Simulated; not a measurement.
Pd

The calculation's input:

```
crystal:
  lattice:
    - [0.0, 1.9465, 1.9465]
    - [1.9465, 0.0, 1.9465]
    - [1.9465, 1.9465, 0.0]
  atoms:
    - { symbol: Pd, position: [0.0, 0.0, 0.0] }
hamiltonian:
  xc:
    exchange: hjs_pbesol
    correlation: pbesol
    exx: { coeff: 0.25, omega: 0.207 }
  pseudopotentials: { kind: paw }
kpoints:
  mp_grid: { grid: [6, 6, 6] }
  band_path:
    path:
      - [[0.0, 0.0, 0.0], [0.5, 0.0, 0.5], [0.5, 0.25, 0.75], [0.375, 0.375, 0.75], [0.0, 0.0, 0.0], [0.5, 0.5, 0.5], [0.625, 0.25, 0.625], [0.5, 0.25, 0.75], [0.5, 0.5, 0.5], [0.375, 0.375, 0.75]]
      - [[0.625, 0.25, 0.625], [0.5, 0.0, 0.5]]
    npoints: 4
scf:
  occupations: { method: fermi_dirac, width: 0.05 }
  n_extra_bands: 6
output:
  forces: true
  stress: true
  eigenvalues: true
  fatbands: false
  write_density: true
  write_potential: true
  elf: true
  volumetric_format: npy
```

Launched as:

```sh
dft run input.yaml --threads 2 --pin off --max-ram 5632MiB --backend cpu --events-out ev --progress --plain --runs-dir out
```

Below, planes, directions and counts refer to the conventional cell (a = 3.89 Å, b = 3.89 Å, c = 3.89 Å, α = 90.00°, β = 90.00°, γ = 90.00°).

Space group Fm-3m; computed pressure about −5 GPa in this cell.

These are results of an electronic-structure code, Kohn-Sham DFT of a periodic cell, HSEsol, built-in PAW, not measurements.

**What will maps of the valence pseudo-density and electron localisation function show?**

Pd–Pd (2.75 Å): ρ is about 0.3 e/Å³ halfway; the ELF is about 0.20 at the midpoint: no localised pair shows between them.

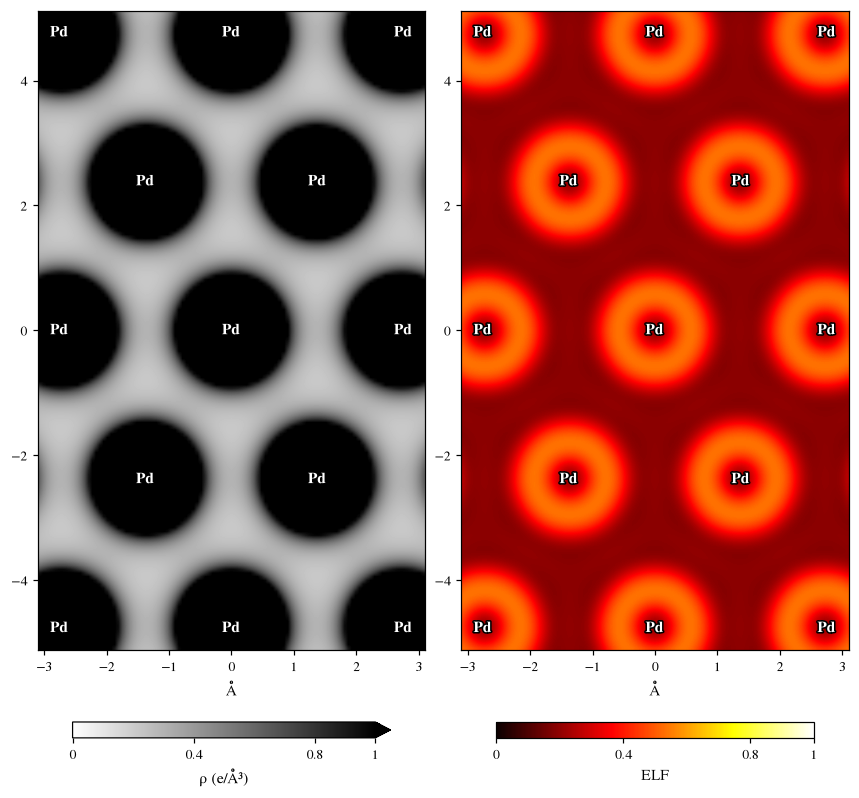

Computed valence pseudo-density and electron localisation function on the (111) plane of the conventional cell, in this order. 

Time and hardware: the HSEsol band structure behind this took 64 s of wall time on 2 threads of Intel Xeon Platinum 8259CL (Skylake/Cascade Lake), with a peak memory of 0.59 GiB. The host was shared, so the time is rough. The program was a development build.
